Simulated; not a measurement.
# CdTe: single-point calculation

- system: CdTe (P1, 8 atoms in the cell)
- method: DFT LDA, scalar-relativistic, plane waves, PAW, PAW set soft_1, no spin polarisation

The structure derives from a Materials Project entry. Figures and captions count atoms from 1; the log counts them from 0 in places.

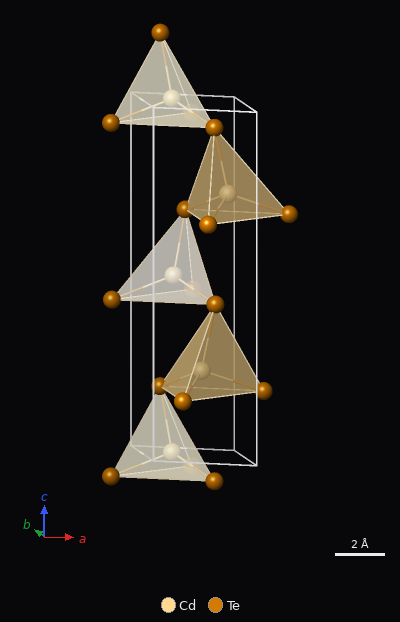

*The input geometry (polyhedral view of the cell of the calculation, seen slightly off an axis; polyhedra are completed across the faces of the cell).*

Input:
```yaml
crystal:
  lattice:
    - [4.5248924116, 0.0, 0.0]
    - [-2.2624462058, 3.9186717779, 0.0]
    - [0.0, 0.0, 14.8571423555]
  atoms:
    - { symbol: Cd, position: [0.3250475954, 0.6639921883, 0.0002111287] }
    - { symbol: Cd, position: [0.3416190713, 0.6693411451, 0.5002111287] }
    - { symbol: Cd, position: [0.5283128142, 0.2886753446, 0.2502111287] }
    - { symbol: Cd, position: [0.8050205191, 0.377991322, 0.7502111287] }
    - { symbol: Te, position: [0.2020757458, 0.6242992171, 0.1872888713] }
    - { symbol: Te, position: [0.4645909208, 0.7090341162, 0.6872888713] }
    - { symbol: Te, position: [0.6716753759, 0.3349500493, 0.4372888713] }
    - { symbol: Te, position: [0.6616579575, 0.3317166174, 0.9372888713] }
basis:
  ecutwfc: 420
kpoints:
  mp_grid: { grid: [9, 9, 2] }
hamiltonian:
  xc: lda
  pseudopotentials: { kind: paw, paw: { folder: soft_1 } }
scf:
  occupations: { method: gaussian, width: 0.05 }
output:
  forces: true
  stress: true
  eigenvalues: true
  write_density: true
  write_potential: true
  elf: true
  volumetric_format: npy
```

Hardware: 4 threads of Intel Xeon @ 2.50GHz (Skylake/Cascade Lake), 64 GiB of memory available, shared host.

Launched with:
```bash
dft run input.yaml --threads 4 --pin off --max-ram 8192MiB --backend cpu --events-out ev --progress --plain --runs-dir out
```

Log:
```
Warning: [file] the record states the generating functional pbe (its physics header spells it `PBE`), which answers neither for hamiltonian.xc's functional nor for the lda family's — results may be inconsistent (PPs are generated against a specific XC)
Warning: [file] the record states the generating functional pbe (its physics header spells it `PBE`), which answers neither for hamiltonian.xc's functional nor for the lda family's — results may be inconsistent (PPs are generated against a specific XC)
Engine: dft, x86_64-unknown-linux-gnu
Pseudopotentials: kind: paw
Pseudopotential: Cd, paw, valence charge 20, recommended cutoff 420 eV (normal), [file]
Pseudopotential: Te, paw, valence charge 16, recommended cutoff 420 eV (normal), [file]
Functional definition: SPW92
  exchange = slater_x
  correlation = pw_c
Crystal: 8 atoms, lattice volume = 263.440 Å³
Basis set: ecut = 420 eV, 5143 PW (Γ)
Bands: 87, of which v1, the nominal top of the filled ones, is band 72 counted from 1 (71 counted from 0)
Symmetry: 1 space group operations
Space group: P1 (ITA 1), of the structure as read, at distance tolerance 6.4e-5 Å
k-points: 82 of 162 (time reversal used)
Non-local potential: Cd, projectors of the file, l = 0: 3, l = 1: 2, l = 2: 2, l = 3: 1
Non-local potential: Te, projectors of the file, l = 0: 2, l = 1: 2, l = 2: 2, l = 3: 1
PAW form: soft (Blöchl's): semilocal exchange-correlation on the pseudo side does not see the compensation charge
PAW frozen core: Cd, regenerated for the run's functional, and the local potential with it (the file was generated under x = pbe(κ = 0.804, μ = 0.2195149727645171), c = pbe(β = 0.06672455060314922))
PAW frozen core: Te, regenerated for the run's functional, and the local potential with it (the file was generated under x = pbe(κ = 0.804, μ = 0.2195149727645171), c = pbe(β = 0.06672455060314922))
PAW one-centre angular grid: Cd, 590 points (default); XC on 64 Gauss nodes
PAW one-centre angular grid: Te, 590 points (default); XC on 64 Gauss nodes
Initial density: superposition of atomic densities (chi_scale 0.1, normalization cell, long waves kept (reshape's long-wave potential 0.00 eV rms))
Initial wavefunctions: pseudopotential atomic-orbital guess
Functional: x = slater, c = lda
SCF iter   1: F=—  HF=-59783.785334 eV  |F-HF|=—  |Δ(HF+E_count)|=         —  Δρ=1.88e-2  dr2=7.02e-1  ethr=3.10e-3  ⟨swp⟩=6.9  Hψ=27795  notcnv=0  defer=134
preconditioner: auto → Resta (q_TF=auto, 2.467 Å⁻¹)  ε∞=3.9  [insulator: Δε(μ)=0.555 eV  Ē_g=11.376 eV  σ=0.050 eV  W_gap=1.00  n_scr=64 (ndim 8)  ℏωp=19.4 eV  f_vac=0.135  D(μ)=0.00/eV (n_scr^D=0)  ε∞_Penn≈3.9]
SCF iter   2: F=—  HF=-59783.607878 eV  |F-HF|=—  |Δ(HF+E_count)|=   1.77e-1  Δρ=9.46e-3  dr2=1.96e-1  ethr=4.88e-4  ⟨swp⟩=3.0  Hψ=13280  notcnv=0  defer=847
SCF iter   3: F=—  HF=-59783.585359 eV  |F-HF|=—  |Δ(HF+E_count)|=   2.25e-2  Δρ=3.26e-3  dr2=2.44e-2  ethr=1.36e-4  ⟨swp⟩=3.0  Hψ=12246  notcnv=0  defer=847
SCF iter   4: F=—  HF=-59783.579928 eV  |F-HF|=—  |Δ(HF+E_count)|=   5.43e-3  Δρ=6.53e-4  dr2=1.54e-3  ethr=1.69e-5  ⟨swp⟩=2.0  Hψ=9212  notcnv=0  defer=847
SCF iter   5: F=—  HF=-59783.579964 eV  |F-HF|=—  |Δ(HF+E_count)|=   3.63e-5  Δρ=2.50e-4  dr2=2.76e-4  ethr=1.07e-6  ⟨swp⟩=2.0  Hψ=10910  notcnv=0  defer=847
SCF iter   6: F=—  HF=-59783.580071 eV  |F-HF|=—  |Δ(HF+E_count)|=   1.07e-4  Δρ=5.36e-5  dr2=8.46e-6  ethr=1.92e-7  ⟨swp⟩=2.1  Hψ=7463  notcnv=0  defer=847
SCF iter   7: F=—  HF=-59783.580142 eV  |F-HF|=—  |Δ(HF+E_count)|=   7.04e-5  Δρ=9.70e-6  dr2=3.50e-7  ethr=5.88e-9  ⟨swp⟩=2.0  Hψ=11862  notcnv=0  defer=847
SCF iter   8: F=-59783.580142 eV  HF=-59783.580142 eV  |F-HF|=2.98e-10  |Δ(HF+E_count)|=   2.35e-7  Δρ=2.89e-6  dr2=3.54e-8  ethr=6.94e-11  ⟨swp⟩=17.5  Hψ=58005  notcnv=0
SCF 1 converged in 8 iterations: F = -59783.580142 eV  dr2 = 3.54e-8
  greatest PAW one-centre occupation: 1.001 electrons in one spin orbital (limit 2), on the Cd atom at site 0 (counted from 0), in its partial waves of l = 0
```

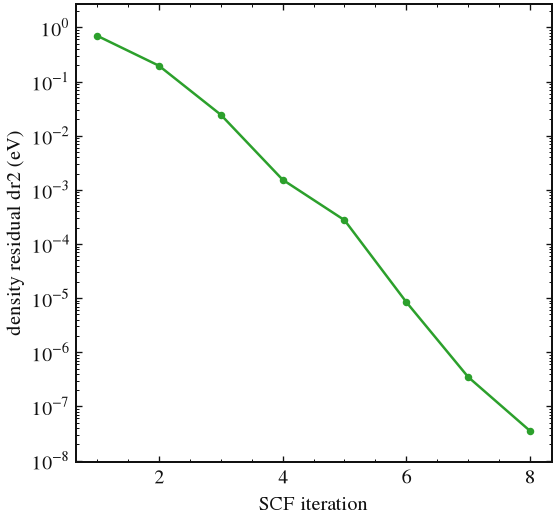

*Convergence of the self-consistent field: density residual dr2 against the SCF iteration.*

The residual falls at every step.

```
SCF converged after 8 iterations
Free energy (F): -59783.580142 eV
Harris-Foulkes:  -59783.580142 eV  (|F-HF|=2.98e-10)
Internal energy: -59783.580142 eV  (E = F + TS)
E sigma→0 (E₀):  -59783.580142 eV
Fermi energy:    7.945188 eV
--- Per-component energies (eV) ---
  E_band       = -3144.702529
  E_kinetic    = 2460.247009
  E_local      = -22954.505103  (includes V_loc(G=0)·N_el)
  E_nonlocal   = 796.464841
  E_hartree    = 10792.535505
  E_xc         = -1110.266257
  E_vxc        = -1194.530018  (∫ρ·V_xc dr)
  E_paw        = -33933.161048  (= ΣΔE_a)
  E_vpaw       = -3837.455338  (= ΣTr[D̂ρ^β])
  E_aug_tail   = 0.001402  (compensation charges beyond the density's cutoff)
  E_ewald      = -15840.677338
  E_core_change = 5.780846  (= ΣΔE_core)
  E_smearing   = -0.000000  (= −TS)
  E_closure    = 0.000000  (closes the sum)
  Σ components = -59783.580142   (vs F -59783.580142, Δ=0.00e0)
--- Forces (eV/Å), atoms counted from 1 ---
  atom   1  Cd     0.00898409     0.02277962     0.10192780
  atom   2  Cd     0.02957250     0.02961089     0.09726282
  atom   3  Cd     0.14153601     0.03435641     0.14553768
  atom   4  Cd    -0.16734914    -0.06875531     0.14329549
  atom   5  Te     0.16725098     0.07205334    -0.08581037
  atom   6  Te    -0.13268150    -0.02788984    -0.08411473
  atom   7  Te    -0.05564659    -0.04169028    -0.15433462
  atom   8  Te     0.00833419    -0.02046579    -0.16375034
  max |Σ_I F_I| component: 1.37e-5 eV/Å
--- Stress (GPa, compression-positive) ---
       -0.264510      -0.080246       0.023036
       -0.080246      -0.048222       0.028249
        0.023036       0.028249      -0.860198
  P = ⅓ Tr σ = -0.3910 GPa (-3.910 kbar)
--- Band table (eV; the first three rows and the last of 82) ---
  k-point 0: bands = ["-94.3877", "-94.3852", "-94.3745", "-94.3680", "-55.5321", "-55.5268", "-55.5232", "-55.5209", "-55.5198", "-55.5183", "-55.5138", "-55.5102", "-55.5074", "-55.5054", "-55.5047", "-55.4966", "-28.4514", "-28.4482", "-28.4423", "-28.4421", "-28.4396", "-28.4396", "-28.4323", "-28.4313", "-28.4253", "-28.4242", "-28.4232", "-28.4205", "-28.4178", "-28.4176", "-28.4143", "-28.4049", "-28.4009", "-28.3932", "-28.3899", "-28.3865", "-3.8448", "-3.6258", "-3.5956", "-3.3760", "-0.7879", "-0.7769", "-0.7576", "-0.7401", "-0.7357", "-0.7351", "-0.7326", "-0.7170", "-0.7077", "-0.5749", "-0.5679", "-0.5073", "-0.5026", "-0.4959", "-0.4860", "-0.4793", "-0.4762", "-0.4603", "-0.4505", "-0.1491", "3.0019", "4.7156", "4.7476", "6.8202", "6.8572", "7.0781", "7.1191", "7.1629", "7.1960", "7.5274", "7.6072", "7.6553", "8.2351", "9.1787", "9.5031", "9.5197", "11.8959", "11.9996", "12.1781", "12.4690", "12.4970", "12.5195", "12.6176", "12.7441", "13.0852", "13.2722", "13.4382"]
  k-point 1: bands = ["-94.3877", "-94.3852", "-94.3745", "-94.3680", "-55.5321", "-55.5268", "-55.5232", "-55.5209", "-55.5198", "-55.5183", "-55.5138", "-55.5102", "-55.5074", "-55.5054", "-55.5047", "-55.4966", "-28.4514", "-28.4482", "-28.4423", "-28.4421", "-28.4396", "-28.4396", "-28.4323", "-28.4313", "-28.4254", "-28.4242", "-28.4232", "-28.4205", "-28.4178", "-28.4176", "-28.4143", "-28.4049", "-28.4009", "-28.3932", "-28.3899", "-28.3865", "-3.7793", "-3.7750", "-3.4456", "-3.4419", "-0.7786", "-0.7781", "-0.7546", "-0.7471", "-0.7404", "-0.7395", "-0.7295", "-0.7189", "-0.6851", "-0.6743", "-0.5110", "-0.5071", "-0.5017", "-0.4954", "-0.4823", "-0.4789", "-0.4636", "-0.4592", "-0.3080", "-0.3033", "3.5125", "3.5173", "6.2144", "6.2223", "6.9099", "6.9314", "6.9654", "6.9830", "7.3594", "7.4027", "7.4647", "7.5248", "9.2114", "9.2144", "9.2877", "9.2985", "11.9347", "11.9839", "12.0521", "12.1518", "12.4158", "12.4238", "12.8202", "12.8381", "13.0872", "13.1364", "14.1480"]
  k-point 2: bands = ["-94.3877", "-94.3852", "-94.3745", "-94.3680", "-55.5321", "-55.5268", "-55.5232", "-55.5209", "-55.5198", "-55.5183", "-55.5138", "-55.5102", "-55.5074", "-55.5054", "-55.5047", "-55.4966", "-28.4514", "-28.4482", "-28.4423", "-28.4422", "-28.4396", "-28.4395", "-28.4322", "-28.4313", "-28.4253", "-28.4242", "-28.4232", "-28.4204", "-28.4178", "-28.4176", "-28.4143", "-28.4049", "-28.4009", "-28.3932", "-28.3899", "-28.3865", "-3.7989", "-3.5912", "-3.5609", "-3.3553", "-0.7749", "-0.7616", "-0.7417", "-0.7326", "-0.7265", "-0.7186", "-0.7098", "-0.7006", "-0.6955", "-0.5699", "-0.5622", "-0.5111", "-0.5024", "-0.4992", "-0.4855", "-0.4788", "-0.4688", "-0.4564", "-0.4372", "-0.1225", "3.0691", "4.6557", "4.6884", "6.1579", "6.5573", "6.6411", "6.6633", "6.7313", "6.9478", "7.0537", "7.4195", "7.5733", "9.0283", "9.7829", "10.0291", "10.0535", "11.7003", "11.8106", "11.9691", "12.3368", "12.3996", "12.7150", "12.8964", "12.9564", "13.1464", "13.2924", "13.6382"]
  k-point 81: bands = ["-94.3877", "-94.3852", "-94.3745", "-94.3680", "-55.5322", "-55.5268", "-55.5233", "-55.5210", "-55.5198", "-55.5183", "-55.5139", "-55.5103", "-55.5074", "-55.5054", "-55.5047", "-55.4967", "-28.4517", "-28.4480", "-28.4417", "-28.4417", "-28.4396", "-28.4396", "-28.4319", "-28.4315", "-28.4254", "-28.4240", "-28.4233", "-28.4201", "-28.4177", "-28.4176", "-28.4139", "-28.4046", "-28.4009", "-28.3933", "-28.3900", "-28.3863", "-3.4138", "-3.4013", "-3.2881", "-3.2685", "-0.7086", "-0.6887", "-0.6828", "-0.6730", "-0.6364", "-0.6287", "-0.6231", "-0.6062", "-0.5541", "-0.5392", "-0.5258", "-0.5046", "-0.4905", "-0.4852", "-0.4665", "-0.4598", "-0.2786", "-0.2493", "-0.0128", "0.0365", "3.0294", "3.1966", "3.6692", "3.7924", "5.0816", "5.2296", "5.5754", "5.6297", "6.2457", "6.3393", "6.4966", "6.7391", "9.5980", "10.0944", "10.5673", "10.7618", "11.3918", "11.6908", "12.1559", "12.4250", "12.6784", "12.9193", "13.9031", "13.9246", "14.5718", "14.8312", "14.9542"]
```

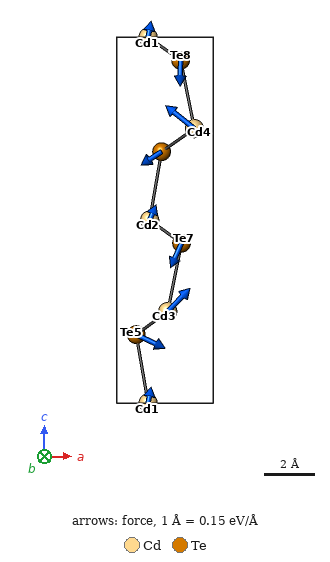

*Forces on the atoms as blue arrows (ball-and-stick view of the cell of the calculation, along the b axis; atoms are numbered from 1 in the order of the input).*

The largest act on Cd4 (0.23 eV/Å); Cd3 (0.21 eV/Å); Te5 (0.20 eV/Å); Te7, Te8 (0.17 eV/Å), among others. The geometry is not a stationary point of this energy.

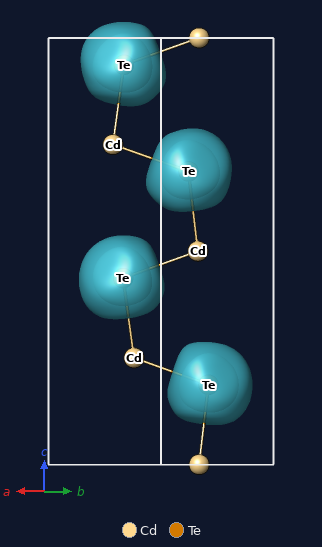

*Isosurface of the electron localisation function at 0.55 (cyan), seen along [110]. Core shells and regions of very low density are left out. Sticks mark near contacts. The outline is the cell set on symmetry axes.*

Profiles from the grid: Cd–Te (2.75 Å): the ELF is about 0.50 at the midpoint. Cd–Te (2.79 Å): the ELF peaks at about 0.65 in the valence shell of Te, 1.2 Å from its nucleus, and drops to about 0.20 between the two atoms. Core electrons are frozen (PAW), so the fields are smoothed inside the atomic spheres.

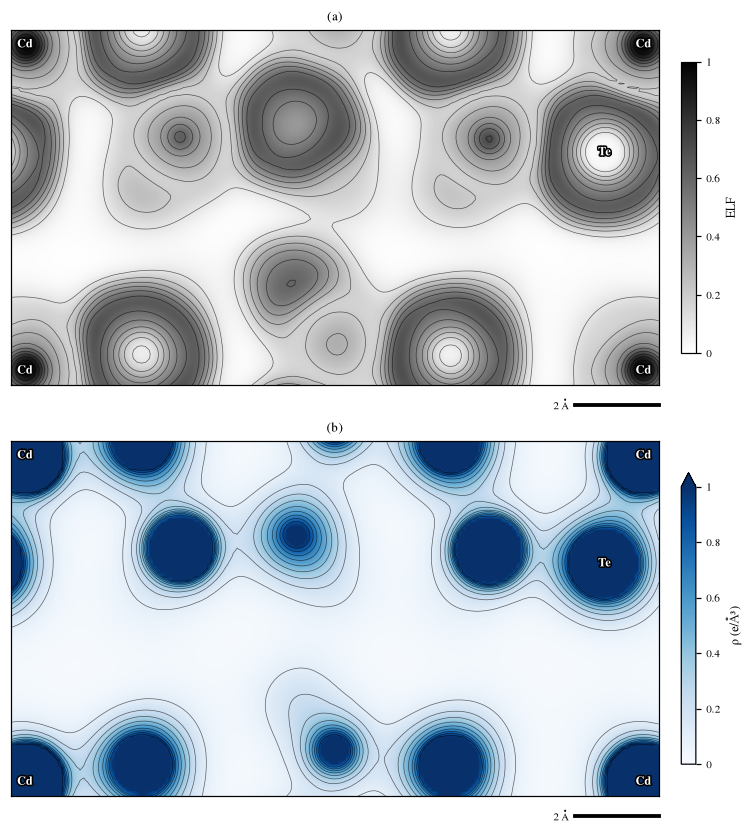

*(a) ELF; (b) valence pseudo-density on the (110) plane of the conventional cell.*

Atoms in the plane: Cd and Te. Cd–Te (2.76 Å): ρ is about 0.38 e/Å³ halfway; the ELF peaks at about 0.65 in the valence shell of Te, 1.2 Å from its nucleus, and drops to about 0.20 between the two atoms. Away from the nuclei the density in this plane falls to 0.007 e/Å³ at its lowest. The strong features right at Cd lie inside the PAW spheres (semicore, d or f shells) and say nothing about bonding.

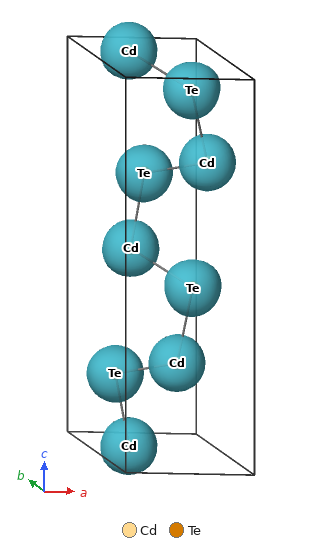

*Isosurface of the valence pseudo-density at 0.6 e/Å³ (cyan), seen at an oblique angle. Sticks mark near contacts. The outline is the cell set on symmetry axes.*

At this value the density breaks into separate islands; it holds about 80 % of the electrons treated as valence (semicore included). It is pinched off along the Cd–Te (2.75 Å), Cd–Te (2.79 Å) and Cd–Te (2.84 Å) contacts. On the grid the lowest density along these lines, outside the cores, is 0.37 e/Å³ (Cd–Te, 2.75 Å), 0.34 e/Å³ (Cd–Te, 2.79 Å) and 0.32 e/Å³ (Cd–Te, 2.84 Å).

Results in brief:

- outcome: converged
- space group (tolerance 0.01 Å): P1 (1)
- electrons treated: 144
- free energy: −59783.5801 eV
- Fermi energy: 7.945 eV
- gap on the k-point mesh: 0.58 eV
- pressure: −0.39 GPa
- largest force (length of the vector): 0.231 eV/Å
- wall time: 58 s (CPU time 3.8 min)
- peak memory: 1.6 GiB

Remarks:

The program warns: the PAW datasets were made with another functional.
